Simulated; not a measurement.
# Real and imaginary parts of ε for BaF₂

Frankdicksonite (BaF₂), space group Fm3̄m (No. 225); a = 6.200 Å. The run used PBE, for independent particles, on a mesh of 6 × 6 × 6 k-points, with Gaussian lines of 0.17 eV full width.

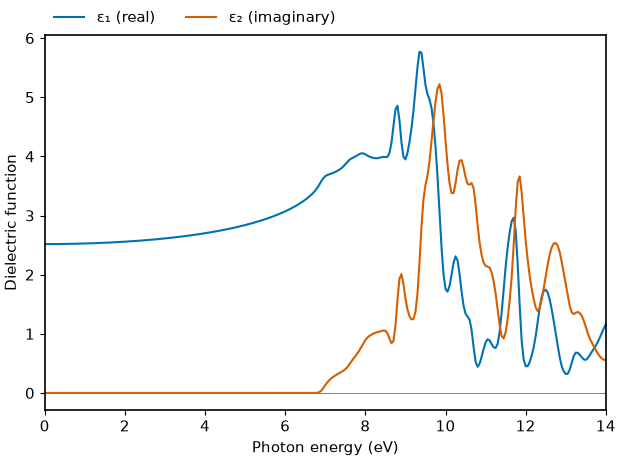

With the ions held still, the dielectric constant at zero frequency is 2.52; its root, 1.59, is the refractive index between the lattice vibrations and the gap. ε₂ is largest at 9.8 eV, where it reaches 5.22, with further clear peaks at 10.4, 11.8 and 12.7 eV. ε₁ stays positive throughout the range shown. The smallest vertical gap on the mesh is 6.93 eV.

Small bumps, above all near the onset, can be left over from the k-mesh. No excitons are included, and in a crystal with so wide a gap they dominate the measured onset. Local fields are left out too. Since PBE tends to underestimate gaps, a measured spectrum probably starts at higher energy, and what the run absorbs below the true gap is an error of the functional.

Values given without a source come from calculations.

Run time: 3.8 s on 4 threads of Intel Xeon 6975P-C (Granite Rapids), shared host (SCF and optical response, PBE, BaF2, 3 atoms, k-mesh 7×7×7, cutoff 420 eV, dense mesh 6×6×6).
